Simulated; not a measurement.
# BP: what strain does to the gap

BP (space group F4̄3m, No. 216), with a = 4.547 Å. The plane perpendicular to [111] was stretched or squeezed and the cell left free along [111], as in a thin film on a substrate; bands by Quantum ESPRESSO with PBE. The gap is that between the band edges, searched over the whole zone.

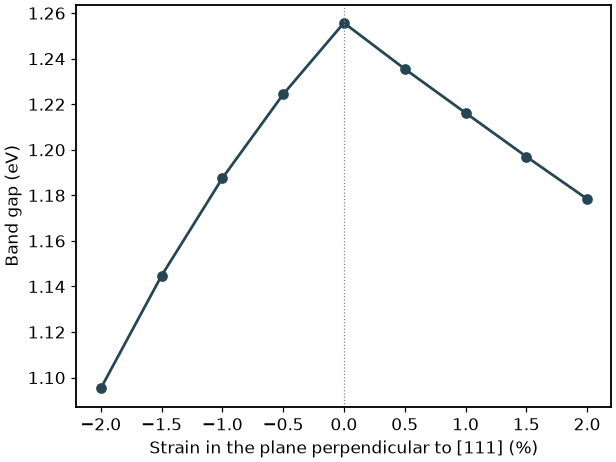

The gap is widest in the unstrained crystal, 1.26 eV, and narrows whichever way it is strained, by about 63 meV per percent of compression and 40 meV per percent of stretching at first. Such a kink is the mark of degenerate band edges: strain makes directions of the cubic crystal unequal, the levels or valleys part, and the one that moves into the gap sets it. Gaps from PBE tend to fall short of measured ones.

Unless a measurement is named, the values are calculated.

Measured cost of this study's runs, whether or not they are used above (Quantum ESPRESSO's pw.x, PBE, BP, 2 atoms, cutoff 76 Ry), all on 4 MPI ranks of Arm Neoverse V1, shared host:

| run | k-mesh | dense mesh | runs | wall time |
| --- | --- | --- | --- | --- |
| SCF | 6×6×6 | – | 1 | 1.9 s |
| cell relaxation | 8×8×8 | – | 1 | 11 s |
| SCF | 8×8×8 | – | 2 | 3.1 to 3.4 s each |
| states at fixed density | 16×16×16 | 16×16×16 | 1 | 13 s |
| bands at fixed density | – | – | 33 | 2.4 to 16 s each |
| relaxation of atoms | 8×8×8 | – | 15 | 7.5 to 13 s each |
| states at fixed density | 12×12×12 | 12×12×12 | 8 | 16 to 17 s each |

Each time is that of one step. Some steps read the files of earlier runs, which need not all be listed here.

[This study's Quantum ESPRESSO runs used version 7.5.]
